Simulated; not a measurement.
**NH− (quartet): one geometry, many settings at distance N1–H2 = 1.300 Å**

Aim: run NH− (quartet) at one geometry under a spread of methods and options, and see what each costs and gives.

Computed with an electronic-structure code, Gaussian basis. Level: the settings change from run to run.

13 further runs of the same task are left out: 12 that didn't finish, 1 set aside as unsound or not needed. Runs told in other sessions of the task aren't counted.

## (1) The geometry

The geometry derives from a PBE0/def2-TZVPD stationary point (not a proven minimum). One bond is set to the value named and the two fragments are kept rigid.

2 atoms, charge -1, spin multiplicity 4.

Atoms are counted from 1 here; the program's logs count them from 0.

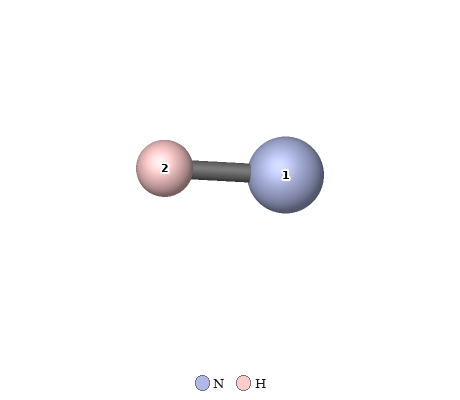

The structure; nitrogen light blue, hydrogen pink; atoms are numbered from 1 in the order of the file.

## (2) CCSD/def2-mTZVP

Input file in.yaml:

```yaml
crystal:
  periodic: [false, false, false]
  atoms:
    - {symbol: N, position_ang: [0.000000, 0.000000, 0.000000]}
    - {symbol: H, position_ang: [0.000000, 0.000000, 1.300000]}
basis:
  gaussian: {orbitals: def2-mTZVP}
total_charge: -1
magnetization: {spin_polarized: true, initial_magnetization: 3}
hamiltonian: {xc: {name: r2SCAN}}
correlation: {method: ccsd, electrons: valence}
accuracy: high
scf: {lower_state_search: off}
```

Launch:

```console
$ dft run in.yaml --threads 1 --pin off --events-out ev --progress --plain --max-ram 2393MiB
```

The log of the run, shortened:

```text
Functional definition: r2SCAN
  name "r2SCAN"
  cite "Furness, Kaplan, Ning, Perdew & Sun, J. Phys. Chem. Lett. 11, 8208 (2020) doi:10.1021/acs.jpclett.0c02405"
  cite "Furness, Kaplan, Ning, Perdew & Sun, J. Phys. Chem. Lett. 11, 9248 (2020) doi:10.1021/acs.jpclett.0c03077"
  parent r2scan
[...]
326 factors; integrals over basis functions are off by at most 9.1e-9 eV
[...]
mean field -1499.45347756 eV, -55.1038989341 hartree, gradient 4.5e-8 eV, S^2 3.757219; 0 other end points of the search recorded, 0 dependent functions left out
1 core orbitals not correlated: weight in the atoms' cores, before any rotation towards them, 1.000 or more for the frozen orbitals, at most 0.000 for the correlated occupied ones
reference -1492.32521239 eV, -54.8419400210 hartree; 5, 2 occupied and 16, 19 virtual orbitals, 326 factors
second order -3.27364909 eV of doubles, -0.08989387 eV of singles
cycle   1  -3.66365014 eV  change   -3.0e-1 eV  update   3.7e-2
[...]
cycle  21  -3.78988781 eV  change  -1.3e-10 eV  update  4.3e-10
Total energy: -1496.11510020 eV, -54.9812158291 hartree
Checks for a lower state left out: stability, starts, cluster_reference, orbital_swaps, neighbouring_geometries, increment
```

Wall time 0.9 s (1 thread of AMD EPYC 7B13, shared host).

From the report: ⟨S²⟩ of the determinant 3.757 (pure quartet: 3.75); correlation -3.7899 eV; T1 0.009; largest double amplitude 0.05. The orbitals are Kohn-Sham ones, so correlation energy and T1 don't compare with those on Hartree-Fock orbitals.

## (3) CASCI(3,9)/cc-pVDZ

Input file in.yaml:

```yaml
crystal:
  periodic: [false, false, false]
  atoms:
    - {symbol: N, position_ang: [0.000000, 0.000000, 0.000000]}
    - {symbol: H, position_ang: [0.000000, 0.000000, 1.300000]}
basis:
  gaussian: {orbitals: cc-pVDZ}
total_charge: -1
magnetization: {spin_polarized: false, initial_magnetization: 3}
hamiltonian: {pseudopotentials: {relativity: scalar}}
correlation: {active_space: {window: {electrons: 3, orbitals: 9}, fixed_orbitals: true, states: [{multiplicity: 4, weights: [1, 1]}], root: 1}}
output: {forces: true}
```

Same command.

The log of the run, shortened:

```text
Functional definition: HF
  name "HF"
  cite "Fock, Z. Phys. 61, 126 (1930) doi:10.1007/BF01340294"
  parent pbe
[...]
308 factors; integrals over basis functions are off by at most 1.4e-7 eV
[...]
mean field -1491.89617651 eV, -54.8261732432 hartree, gradient 2.3e-6 eV, S^2 3.750000; 0 other end points of the search recorded, 0 dependent functions left out
reference -1491.89617651 eV, -54.8261732432 hartree; 6, 3 occupied and 13, 16 virtual orbitals, 308 factors
state -1492.12945914 eV, -54.8347462216 hartree
state -1478.62937774 eV, -54.3386273808 hartree
[...]
WARN: the results are in doubt because the space or a class takes a part of the degenerate orbitals at 49.5833 eV
Total energy: -1478.62937774 eV, -54.3386273808 hartree
Relativity: scalar
Atom 0 at     0.000000     0.000000     0.000000 Å, force     0.000000    -0.000000     2.358752 eV/Å
Atom 1 at     0.000000     0.000000     1.300000 Å, force    -0.000000     0.000000    -2.358752 eV/Å
Dipole moment:    -0.000000     0.000000    -0.385993 e Å
In doubt: the space or a class takes a part of the degenerate orbitals at 49.5833 eV
```

Run time: 0.15 s. Hardware: 1 thread of AMD EPYC 7B13, shared host.

From the report: 24 determinants; active occupations (of the averaged states) 1.00, 1.00, 0.50, 0.50, 0.00, 0.00, 0.00, 0.00, 0.00. The program marks this result as in doubt; its last lines say why.

## (4) HF (UHF)/6-31G

Input file in.yaml:

```yaml
crystal:
  periodic: [false, false, false]
  atoms:
    - {symbol: N, position_ang: [0.000000, 0.000000, 0.000000]}
    - {symbol: H, position_ang: [0.000000, 0.000000, 1.300000]}
basis:
  gaussian: {orbitals: 6-31G}
total_charge: -1
magnetization: {spin_polarized: true, initial_magnetization: 3}
hamiltonian: {xc: hf}
accuracy: high
output: {orbitals: {seedname: orbitals}}
```

Same command.

The log of the run:

```text
Functional definition: HF
  name "HF"
  cite "Fock, Z. Phys. 61, 126 (1930) doi:10.1007/BF01340294"
  parent pbe
  exchange = exact_x
  correlation = 0
242 factors; integrals over basis functions are off by at most 2.9e-9 eV
mean field evaluation 1: about -1488.6236 eV, gradient 1.6e1 eV
mean field evaluation 2: about -1488.6288 eV, gradient 1.6e1 eV
mean field evaluation 4: about -1490.4447 eV, gradient 1.6e0 eV
mean field evaluation 8: about -1490.4948 eV, gradient 1.4e-3 eV
mean field evaluation 16: about -1490.4948 eV, gradient 7.3e-9 eV
mean field -1490.49478514 eV, -54.7746730603 hartree, gradient 7.3e-9 eV, S^2 3.759108; 0 other end points of the search recorded, 0 dependent functions left out
reference -1490.49478514 eV, -54.7746730603 hartree; 6, 3 occupied and 5, 8 virtual orbitals, 242 factors
Total energy: -1490.49478514 eV, -54.7746730603 hartree
```

Wall time 0.09 s (1 thread of AMD EPYC 7B13, shared host).

From the report: ⟨S²⟩ of the determinant 3.759 (pure quartet: 3.75).

## (5) CCSD(T) on UHF/6-31++G**

Input file in.yaml:

```yaml
crystal:
  periodic: [false, false, false]
  atoms:
    - {symbol: N, position_ang: [0.000000, 0.000000, 0.000000]}
    - {symbol: H, position_ang: [0.000000, 0.000000, 1.300000]}
basis:
  gaussian: {orbitals: "6-31++G**", point_charges: [{charge: -1.00, position_ang: [4.797, -0.246, 0.626]}]}
total_charge: -1
magnetization: {spin_polarized: true, initial_magnetization: 3}
correlation: {method: ccsd_t, electrons: outside_noble_gas}
scf: {lower_state_search: off}
```

The command is unchanged.

The log of the run, shortened:

```text
Functional definition: HF
  name "HF"
  cite "Fock, Z. Phys. 61, 126 (1930) doi:10.1007/BF01340294"
  parent pbe
[...]
232 factors; integrals over basis functions are off by at most 8.5e-4 eV
[...]
a density is far from that of the atoms, so the factors are made again for it
240 factors; integrals over basis functions are off by at most 8.5e-4 eV
[...]
mean field -1490.95869677 eV, -54.7917214983 hartree, gradient 2.3e-6 eV, S^2 3.797341; 1 other end points of the search recorded, 0 dependent functions left out
1 core orbitals not correlated: weight in the atoms' cores, before any rotation towards them, 1.000 or more for the frozen orbitals, at most 0.000 for the correlated occupied ones
reference -1490.95869677 eV, -54.7917214983 hartree; 5, 2 occupied and 19, 22 virtual orbitals, 240 factors
second order -3.09693052 eV of doubles, -0.00000000 eV of singles
cycle   1  -3.50127070 eV  change   -4.0e-1 eV  update   5.3e-2
[...]
cycle  12  -3.72720906 eV  change   -1.3e-6 eV  update   7.0e-6
perturbative correction -0.07580618 eV, -0.0027858257 hartree
Total energy: -1494.76171201 eV, -54.9314797306 hartree
Checks for a lower state left out: stability, starts, cluster_reference, orbital_swaps, neighbouring_geometries, increment
```

Run time: 0.27 s. Hardware: 1 thread of AMD EPYC 7B13, shared host.

From the report: ⟨S²⟩ of the determinant 3.797 (pure quartet: 3.75); correlation -3.8030 eV; T1 0.024; largest double amplitude 0.04.

## (6) CCSDTQ/6-31G

Input file in.yaml:

```yaml
crystal:
  periodic: [false, false, false]
  atoms:
    - {symbol: N, position_ang: [0.000000, 0.000000, 0.000000]}
    - {symbol: H, position_ang: [0.000000, 0.000000, 1.300000]}
basis:
  gaussian: {orbitals: 6-31G}
total_charge: -1
magnetization: {spin_polarized: false, initial_magnetization: 3}
hamiltonian: {xc: {name: B3LYP}}
correlation: {method: ccsdtq, electrons: valence, diis_vectors: 12}
accuracy: high
scf: {omitted_lower_state_checks: [cluster_reference]}
```

Same command.

The log of the run, shortened:

```text
Functional definition: B3LYP
  name "B3LYP"
  cite "Stephens, Devlin, Chabalowski & Frisch, J. Phys. Chem. 98, 11623 (1994) doi:10.1021/j100096a001"
  cite "Becke, Phys. Rev. A 38, 3098 (1988) doi:10.1103/PhysRevA.38.3098"
  cite "Lee, Yang & Parr, Phys. Rev. B 37, 785 (1988) doi:10.1103/PhysRevB.37.785"
  cite "Vosko, Wilk & Nusair, Can. J. Phys. 58, 1200 (1980) doi:10.1139/p80-159"
[...]
242 factors; integrals over basis functions are off by at most 2.9e-9 eV
[...]
mean field -1498.07666100 eV, -55.0533018591 hartree, gradient 1.3e-8 eV, S^2 3.750000; 0 other end points of the search recorded, 0 dependent functions left out
1 core orbitals not correlated: weight in the atoms' cores, before any rotation towards them, 1.000 or more for the frozen orbitals, at most 0.000 for the correlated occupied ones
reference -1490.30708651 eV, -54.7677752628 hartree; 5, 2 occupied and 5, 8 virtual orbitals, 242 factors
second order -1.54596548 eV of doubles, -0.11572673 eV of singles
cycle   1  -1.87831074 eV  change   -2.2e-1 eV  update   2.8e-2
[...]
cycle  17  -1.96796802 eV  change  -3.0e-10 eV  update  4.0e-10
Total energy: -1492.27505453 eV, -54.8400967535 hartree
Checks for a lower state left out: cluster_reference
```

Wall time 12 s (1 thread of AMD EPYC 7B13, shared host).

From the report: correlation -1.9680 eV; T1 0.017; largest double amplitude 0.05. The orbitals are Kohn-Sham ones, so correlation energy and T1 don't compare with those on Hartree-Fock orbitals.

## (7) The runs in one table

 † marks a result that the program doubts.

```tsv
level	correlated	functions	energy (eV)	time
CCSD/def2-mTZVP (on r2SCAN orbitals)	valence	22	-1496.1151	0.9 s
CASCI(3,9)/cc-pVDZ (excited root 1 of an average, relativity set) †		19	-1478.6294	0.15 s
HF (UHF)/6-31G		11	-1490.4948	0.09 s
CCSD(T) on UHF/6-31++G** (beside a point charge)	outside noble gas	25	-1494.7617	0.27 s
CCSDTQ/6-31G (on B3LYP orbitals)	valence	11	-1492.2751	12 s
```

## (8) What came out

| quantity | value |
| --- | --- |
| runs | 5 |
| quickest | HF (UHF)/6-31G, 0.09 s |
| slowest | CCSDTQ/6-31G (on B3LYP orbitals), 12 s |

Total energies in different bases, with other cores or another treatment of relativity can't be set against each other. CCSDTQ/6-31G (on B3LYP orbitals) took 134 times as long as HF (UHF)/6-31G; the jobs differ in more than the method.

The anion's highest level is positive in at least one run, so there the basis alone may hold the extra electron.
